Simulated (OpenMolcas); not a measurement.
Multiconfigurational calculation, with input and output: Er³⁺

- system: Er³⁺, among 3 point charges of −1 e at 2.55 Å, trigonal planar (D3h), whose field is part of the energies.
- method: state-averaged CASSCF, active space 11 electrons in the shell 4f, basis ANO-RCC-VDZP, DKH2 scalar Hamiltonian, spin-orbit coupling by RASSI with atomic mean-field integrals (OpenMolcas)

**Input file**
```
&GATEWAY
Coord
1

Er 0.0 0.0 0.0
Basis=ANO-RCC-VDZP
Group=NoSym
NoMove
AngMom=0.0 0.0 0.0
AMFI
XField
3 Angstrom 0
2.550000 0.000000 0.000000 -1.000000
-1.275000 2.208365 0.000000 -1.000000
-1.275000 -2.208365 0.000000 -1.000000
&SEWARD
&RASSCF
FileOrb=start.orb
Symmetry=1
Spin=4
nActEl=11 0 0
Inactive=27
Ras2=7
CIRoot=35 35 1
SDav=35
CIMx=300
Iter=120 100
PrWF=0.3
OrbListing=Nothing
MaxOrb=0
>>> COPY $Project.JobIph JOB001
&RASSCF
FileOrb=start.orb
Symmetry=1
Spin=2
nActEl=11 0 0
Inactive=27
Ras2=7
CIRoot=112 112 1
SDav=112
CIMx=300
Iter=120 100
PrWF=0.3
OrbListing=Nothing
MaxOrb=0
CIOnly
>>> COPY $Project.JobIph JOB002
&RASSI
NrOfJobIphs=2 30 64
1 2 3 4 5 6 7 8 9 10 11 12 13 14 15 16 17 18 19 20 21 22 23 24 25 26 27
28 29 30
1 2 3 4 5 6 7 8 9 10 11 12 13 14 15 16 17 18 19 20 21 22 23 24 25 26 27
28 29 30 31 32 33 34 35 36 37 38 39 40 41 42 43 44 45 46 47 48 49 50 51
52 53 54 55 56 57 58 59 60 61 62 63 64
IphNames
JOB001
JOB002
EJob
SpinOrbit
DIPRint=1.0
SOCoupling=1000.0
Subsets=2
Property=9
'ANGMOM' 1 'ANGMOM' 2 'ANGMOM' 3 'MLTPL  1' 1 'MLTPL  1' 2 'MLTPL  1' 3
'AMFI' 1 'AMFI' 2 'AMFI' 3
SOProperty=3
'ANGMOM' 1 'ANGMOM' 2 'ANGMOM' 3
```

The file start.orb holds starting orbitals from an earlier step. A driver script formed the levels outside the program, from RASSI's spin-orbit matrix and the active-space energies, averaged over the components of each term or state.

Hardware: 1 thread of Arm Neoverse V1, 24 GiB of memory available, shared host.

Run as:
```bash
OMP_NUM_THREADS=1 MOLCAS_MEM=2252 MOLCAS_PROJECT=a pymolcas a.inp > a.log  # once for each step of the input, in one work folder
```

**The program's output (extracts)**
```
--- SEWARD ---
Basis set label: ER.ANO-RCC...7S6P4D2F1G.

      Electronic valence basis set:
      ------------------
      Associated Effective Charge  68.000000 au
      Associated Actual Charge     68.000000 au
      Nuclear Model: Point charge

      Shell  nPrim  nBasis  Cartesian Spherical Contaminant
         s      25       7        X
         p      22       6        X
         d      15       4                 X
         f      11       2                 X
         g       4       1                 X
                  Relativistic Douglas-Kroll-Hess integrals:
                    - DKH order of Hamiltonian: 2
                    - DKH order of Properties : 0
                  Atomic mean-field integrals
--- RASSCF ---
Wave function specifications:
      -----------------------------

      Number of closed shell electrons          54
      Number of electrons in active shells      11
      Max number of holes in RAS1 space          0
      Max nr of electrons in RAS3 space          0
      Number of inactive orbitals               27
      Number of active orbitals                  7
      Number of secondary orbitals              34
      Spin quantum number                      1.5
      State symmetry                             1
Orbital specifications:
      -----------------------

      Symmetry species                           1
                                                 a
      Frozen orbitals                            0
      Inactive orbitals                         27
      Active orbitals                            7
      RAS1 orbitals                              0
      RAS2 orbitals                              7
      RAS3 orbitals                              0
      Secondary orbitals                        34
      Deleted orbitals                           0
      Number of basis functions                 68
      Number of CSFs                            35
      Number of root(s) required                35
      Iter CI   SX   CI       RASSCF       Energy    max ROT     max BLB   max BLB  Level Ln srch  Step   QN
          iter iter root      energy       change     param      element    value   shift minimum  type update
 Nr of preliminary CI iterations:   1
      Total energies have been shifted. Add               -13000.00 au
        1   1    7    0   -74.57957420    0.00E+00  -6.65E-02   34  59 1  3.73E-01*  0.00   0.00    SX    NO
        2   1    8    0   -74.61322438   -3.37E-02*  7.27E-02   31  56 1 -3.65E-01*  0.01   0.00    SX    NO
        3   1    7    0   -74.59375709    1.95E-02*  7.32E-02   31  56 1  4.07E-01*  0.00   0.00    SX    NO
        4   1    9    0   -74.59987909   -6.12E-03*  7.48E-02   31  56 1 -3.80E-01*  0.03   0.00    SX    NO
        5   1    7    0   -74.58411143    1.58E-02*  4.06E-02   31  56 1  4.22E-01*  0.00   0.49    SX   YES
        6   1    7    0   -74.73186093   -1.48E-01*  2.73E-03   31  56 1 -2.55E-02*  0.00   0.94    QN   YES
        7   1    6    0   -74.73250490   -6.44E-04*  5.51E-04   32  57 1  5.50E-03*  0.00   0.85    QN   YES
        8   1    5    0   -74.73252843   -2.35E-05* -3.09E-05   27  42 1  1.61E-04*  0.00   1.02    QN   YES
        9   1    4    0   -74.73252849   -6.06E-08*  7.69E-06   27  42 1  2.29E-05   0.00   1.11    QN   YES
       10   1    3    0   -74.73252849   -1.03E-09  -2.37E-06   34  50 1 -2.82E-06   0.00   1.08    QN   YES
      Convergence after 10 iterations
       11   1    3    0   -74.73252849   -4.55E-11  -2.37E-06   34  45 1  8.28E-07   0.00   1.08    QN   YES
      Natural orbitals and occupation numbers for root  1
      sym 1:   1.505986   1.500046   1.499980   1.999894   1.500045   1.499980   1.494069
      Natural orbitals and occupation numbers for root  2
      sym 1:   1.500519   1.500000   1.500000   2.000000   1.500000   1.500000   1.499481
      Natural orbitals and occupation numbers for root  3
      sym 1:   1.514325   1.514393   1.999802   1.000198   2.000000   1.485607   1.485675
::    RASSCF root number  1 Total energy: -13074.81625383
::    RASSCF root number  2 Total energy: -13074.81625359
::    RASSCF root number  3 Total energy: -13074.81578939
::    RASSCF root number  4 Total energy: -13074.81578939
::    RASSCF root number  5 Total energy: -13074.81541670
::    RASSCF root number  6 Total energy: -13074.81541670
::    RASSCF root number  7 Total energy: -13074.81511568
::    RASSCF root number  8 Total energy: -13074.81503556
::    RASSCF root number  9 Total energy: -13074.81478483
::    RASSCF root number 10 Total energy: -13074.81478483
::    RASSCF root number 11 Total energy: -13074.81458890
::    RASSCF root number 12 Total energy: -13074.81458890
::    RASSCF root number 13 Total energy: -13074.81451888
::    RASSCF root number 14 Total energy: -13074.73341830
::    RASSCF root number 15 Total energy: -13074.73328022
::    RASSCF root number 16 Total energy: -13074.73328022
::    RASSCF root number 17 Total energy: -13074.73278055
::    RASSCF root number 18 Total energy: -13074.73278055
::    RASSCF root number 19 Total energy: -13074.73257022
::    RASSCF root number 20 Total energy: -13074.73148112
::    RASSCF root number 21 Total energy: -13074.73143259
::    RASSCF root number 22 Total energy: -13074.68540478
::    RASSCF root number 23 Total energy: -13074.68531702
::    RASSCF root number 24 Total energy: -13074.68531702
::    RASSCF root number 25 Total energy: -13074.68531320
::    RASSCF root number 26 Total energy: -13074.68531320
::    RASSCF root number 27 Total energy: -13074.68509122
::    RASSCF root number 28 Total energy: -13074.68509122
::    RASSCF root number 29 Total energy: -13074.68496337
::    RASSCF root number 30 Total energy: -13074.68491830
--- RASSCF ---
Wave function specifications:
      -----------------------------

      Number of closed shell electrons          54
      Number of electrons in active shells      11
      Max number of holes in RAS1 space          0
      Max nr of electrons in RAS3 space          0
      Number of inactive orbitals               27
      Number of active orbitals                  7
      Number of secondary orbitals              34
      Spin quantum number                      0.5
      State symmetry                             1
Orbital specifications:
      -----------------------

      Symmetry species                           1
                                                 a
      Frozen orbitals                            0
      Inactive orbitals                         27
      Active orbitals                            7
      RAS1 orbitals                              0
      RAS2 orbitals                              7
      RAS3 orbitals                              0
      Secondary orbitals                        34
      Deleted orbitals                           0
      Number of basis functions                 68
      Number of CSFs                           112
      Number of root(s) required               112
      Iter CI   SX   CI       RASSCF       Energy    max ROT     max BLB   max BLB  Level Ln srch  Step   QN
          iter iter root      energy       change     param      element    value   shift minimum  type update
 Nr of preliminary CI iterations:   1
        1   1    0    0-13074.60762543    0.00E+00   0.00E+00   34  59 1 -1.11E-02*  0.00   0.00    SX    NO
      Natural orbitals and occupation numbers for root  1
      sym 1:   1.548892   1.552418   1.619987   1.552418   1.619987   1.559959   1.546337
      Natural orbitals and occupation numbers for root  2
      sym 1:   1.546511   1.565958   1.585009   1.619113   1.598578   1.540461   1.544371
      Natural orbitals and occupation numbers for root  3
      sym 1:   1.598643   1.584911   1.546702   1.540322   1.566164   1.619046   1.544212
::    RASSCF root number  1 Total energy: -13074.73423546
::    RASSCF root number  2 Total energy: -13074.73421530
::    RASSCF root number  3 Total energy: -13074.73421530
::    RASSCF root number  4 Total energy: -13074.73414987
::    RASSCF root number  5 Total energy: -13074.73414987
::    RASSCF root number  6 Total energy: -13074.73403828
::    RASSCF root number  7 Total energy: -13074.73402761
::    RASSCF root number  8 Total energy: -13074.73386854
::    RASSCF root number  9 Total energy: -13074.73386854
::    RASSCF root number 10 Total energy: -13074.73365762
::    RASSCF root number 11 Total energy: -13074.73365762
::    RASSCF root number 12 Total energy: -13074.70790633
::    RASSCF root number 13 Total energy: -13074.70775733
::    RASSCF root number 14 Total energy: -13074.70775733
::    RASSCF root number 15 Total energy: -13074.70733066
::    RASSCF root number 16 Total energy: -13074.70733066
::    RASSCF root number 17 Total energy: -13074.70667546
::    RASSCF root number 18 Total energy: -13074.70667305
::    RASSCF root number 19 Total energy: -13074.70583199
::    RASSCF root number 20 Total energy: -13074.70583199
::    RASSCF root number 21 Total energy: -13074.69546371
::    RASSCF root number 22 Total energy: -13074.69546371
::    RASSCF root number 23 Total energy: -13074.69432977
::    RASSCF root number 24 Total energy: -13074.69432971
::    RASSCF root number 25 Total energy: -13074.69329263
::    RASSCF root number 26 Total energy: -13074.69329263
::    RASSCF root number 27 Total energy: -13074.69239127
::    RASSCF root number 28 Total energy: -13074.69239127
::    RASSCF root number 29 Total energy: -13074.69166011
::    RASSCF root number 30 Total energy: -13074.69165955
--- RASSI ---
SPIN-FREE ENERGIES:
  (Shifted by EMIN (a.u.) =     -13074.8162538299)

 SF State       Relative EMIN(au)   Rel lowest level(eV)    D:o, cm**(-1)      L_eff

     1             0.0000000000        0.0000000000              0.0000         6.0
     2             0.0000002381        0.0000064802              0.0523         6.0
     3             0.0004644360        0.0126379463            101.9319         6.0
     4             0.0004644360        0.0126379463            101.9319         6.0
     5             0.0008371322        0.0227795279            183.7293         6.0
     6             0.0008371322        0.0227795279            183.7293         6.0
     7             0.0011381538        0.0309707420            249.7959         6.0
     8             0.0012182746        0.0331509402            267.3804         6.0
     9             0.0014690011        0.0399735572            322.4085         6.0
    10             0.0014690011        0.0399735572            322.4085         6.0
    11             0.0016649324        0.0453051182            365.4104         6.0
    12             0.0016649324        0.0453051182            365.4104         6.0
    13             0.0017349530        0.0472104766            380.7782         6.0
    31             0.0820183694        2.2318335280          18000.9514         5.0
    32             0.0820385253        2.2323819980          18005.3751         5.0
    33             0.0820385253        2.2323819980          18005.3751         5.0
    34             0.0821039586        2.2341625302          18019.7361         5.0
    35             0.0821039586        2.2341625302          18019.7361         5.0
    36             0.0822155504        2.2371990968          18044.2276         5.0
    37             0.0822262200        2.2374894324          18046.5693         5.0
    38             0.0823852914        2.2418179839          18081.4814         5.0
    39             0.0823852914        2.2418179839          18081.4814         5.0
    40             0.0825962124        2.2475574376          18127.7733         5.0
    41             0.0825962124        2.2475574376          18127.7733         5.0
    14             0.0828355286        2.2540695649          18180.2971         3.0
    15             0.0829736050        2.2578268132          18210.6014         3.0
    16             0.0829736050        2.2578268132          18210.6014         3.0
    17             0.0834732752        2.2714235339          18320.2663         3.0
    18             0.0834732752        2.2714235339          18320.2663         3.0
    19             0.0836836087        2.2771469983          18366.4292         0.0
    20             0.0847727069        2.3067828714          18605.4586         3.0
    21             0.0848212422        2.3081035824          18616.1109         3.0
    42             0.1083474951        2.9482855380          23779.5265         4.0
    43             0.1084965027        2.9523402408          23812.2299         4.0
    44             0.1084965027        2.9523402408          23812.2299         4.0
    45             0.1089231661        2.9639503431          23905.8717         4.0
    46             0.1089231661        2.9639503431          23905.8717         4.0
    47             0.1095783736        2.9817794484          24049.6732         4.0
    48             0.1095807754        2.9818448039          24050.2003         4.0
    49             0.1104218372        3.0047312619          24234.7920         4.0
Eigenvalues of complex Hamiltonian:
   -----------------------------------
  (Shifted by EMIN (a.u.) =     -13074.8162538299)

 SO State       Relative EMIN(au)   Rel lowest level(eV)    D:o, cm**(-1)     J-value

     1            -0.0371465199        0.0000000000              0.0000         2.3
     2            -0.0371465199        0.0000000000              0.0000         2.3
     3            -0.0367466511        0.0108809834             87.7611         4.2
     4            -0.0367466511        0.0108809834             87.7611         4.2
     5            -0.0364056224        0.0201608473            162.6082         5.3
     6            -0.0364056224        0.0201608473            162.6082         5.3
     7            -0.0360890669        0.0287747611            232.0841         6.1
     8            -0.0360890669        0.0287747611            232.0841         6.1
     9            -0.0357841655        0.0370715524            299.0022         6.7
    10            -0.0357841655        0.0370715524            299.0022         6.7
    11            -0.0355488642        0.0434744272            350.6449         7.1
    12            -0.0355488642        0.0434744272            350.6449         7.1
    13            -0.0353851716        0.0479287283            386.5713         7.4
    14            -0.0353851716        0.0479287283            386.5713         7.4
    15            -0.0352981027        0.0502979960            405.6807         7.5
    16            -0.0352981027        0.0502979960            405.6807         7.5
    17            -0.0067011693        0.8284601945           6681.9821         2.1
    18            -0.0067011693        0.8284601945           6681.9821         2.1
    19            -0.0063006479        0.8393589380           6769.8864         3.8
    20            -0.0063006479        0.8393589380           6769.8864         3.8
    21            -0.0059389792        0.8492004429           6849.2635         4.9
    22            -0.0059389792        0.8492004429           6849.2635         4.9
    23            -0.0056283231        0.8576538281           6917.4446         5.6
    24            -0.0056283231        0.8576538281           6917.4446         5.6
    25            -0.0053738838        0.8645774740           6973.2876         6.0
    26            -0.0053738838        0.8645774740           6973.2876         6.0
    27            -0.0051927478        0.8695064341           7013.0423         6.3
    28            -0.0051927478        0.8695064341           7013.0423         6.3
    29            -0.0050976925        0.8720930222           7033.9046         6.5
    30            -0.0050976925        0.8720930222           7033.9046         6.5
    31             0.0120796928        1.3395134885          10803.9049         1.9
    32             0.0120796928        1.3395134885          10803.9049         1.9
    33             0.0124489130        1.3495604804          10884.9394         3.5
    34             0.0124489130        1.3495604804          10884.9394         3.5
    35             0.0127845860        1.3586946094          10958.6111         4.4
    36             0.0127845860        1.3586946094          10958.6111         4.4
    37             0.0130416482        1.3656896282          11015.0297         5.0
    38             0.0130416482        1.3656896282          11015.0297         5.0
    39             0.0132232405        1.3706310057          11054.8846         5.3
    40             0.0132232405        1.3706310057          11054.8846         5.3
    41             0.0133181557        1.3732137793          11075.7161         5.5
Weights of the five most important spin-orbit-free states for each spin-orbit state.

 SO State  Total energy (au)           Spin-free states, spin, and weights
 -------------------------------------------------------------------------------------------------------
    1        -0.037147       2 1.5  0.4880    1 1.5  0.4879   52 0.5  0.0119   51 0.5  0.0119   77 0.5  0.0001
    2        -0.037147       2 1.5  0.4880    1 1.5  0.4879   51 0.5  0.0119   52 0.5  0.0119   77 0.5  0.0001
    3        -0.036747       4 1.5  0.3881    3 1.5  0.3881    1 1.5  0.0999    2 1.5  0.0998   54 0.5  0.0110
    4        -0.036747       4 1.5  0.3881    3 1.5  0.3881    1 1.5  0.0999    2 1.5  0.0998   54 0.5  0.0110
    5        -0.036406       5 1.5  0.3031    6 1.5  0.3031    3 1.5  0.1698    4 1.5  0.1698    2 1.5  0.0145
    6        -0.036406       5 1.5  0.3031    6 1.5  0.3031    3 1.5  0.1698    4 1.5  0.1698    2 1.5  0.0145
    7        -0.036089       7 1.5  0.2379    8 1.5  0.2273    5 1.5  0.2144    6 1.5  0.2144    4 1.5  0.0398
    8        -0.036089       7 1.5  0.2379    8 1.5  0.2273    5 1.5  0.2144    6 1.5  0.2144    4 1.5  0.0398
    9        -0.035784       7 1.5  0.2736    8 1.5  0.1985    9 1.5  0.1724   10 1.5  0.1724    6 1.5  0.0742
   10        -0.035784       7 1.5  0.2736    8 1.5  0.1985    9 1.5  0.1724   10 1.5  0.1724    6 1.5  0.0742
   11        -0.035549       9 1.5  0.2430   10 1.5  0.2430    8 1.5  0.1479   11 1.5  0.1249   12 1.5  0.1249
   12        -0.035549       9 1.5  0.2430   10 1.5  0.2430    8 1.5  0.1479   11 1.5  0.1249   12 1.5  0.1249
```

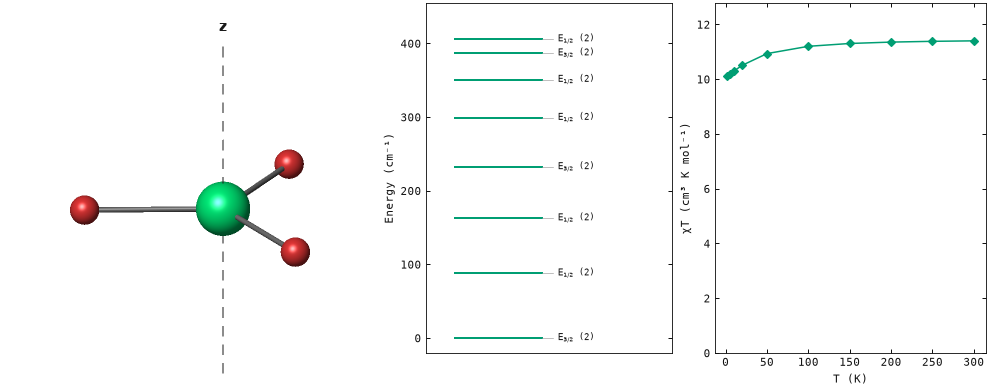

Figure 1. Er³⁺ (4f¹¹) among 3 point charges of −1 e at 2.55 Å, arranged as: trigonal planar (D3h), with its levels and susceptibility. Labels give the representation in O, Td, D4 or D3 as the site allows (double group for half-integer spin) where it could be assigned and, in brackets, the degeneracy; spin-free states, where drawn, share the zero of the spin-orbit levels. Powder susceptibility by Van Vleck's formula. The ground level is E₃/₂, a Kramers doublet, 98 % from states of spin multiplicity 4 (of the 112 states of multiplicity 2, 64 enter the spin-orbit step), effective J = 7.50, with |mJ| = 15/2 the largest share (100 %). Its principal g values are 0.00, 0.00 and 17.96, easy-axis. The next level lies at 88 cm⁻¹ (E₁/₂). The lowest J multiplet spreads over 406 cm⁻¹. χT is 10.1 cm³ K mol⁻¹ at 2 K and 11.4 at 300 K, an effective moment of 9.55 μB.

**Summary**

- outcome: converged
- energy of the lowest spin-free term: −13074.81625 hartree
- energy of the lowest spin-orbit level: −13074.85340 hartree
- largest spread among components of a term: 0.1 cm⁻¹
- wall time: 29 s

**Remarks**

Without dynamic correlation the splittings between terms come out too large, often by 20 to 50 %. Caveats: high states of lower spin left out of the spin-orbit mixing; point charges have no covalency; spin-free states above about 45,000 cm⁻¹ are left out of the spin-orbit step.
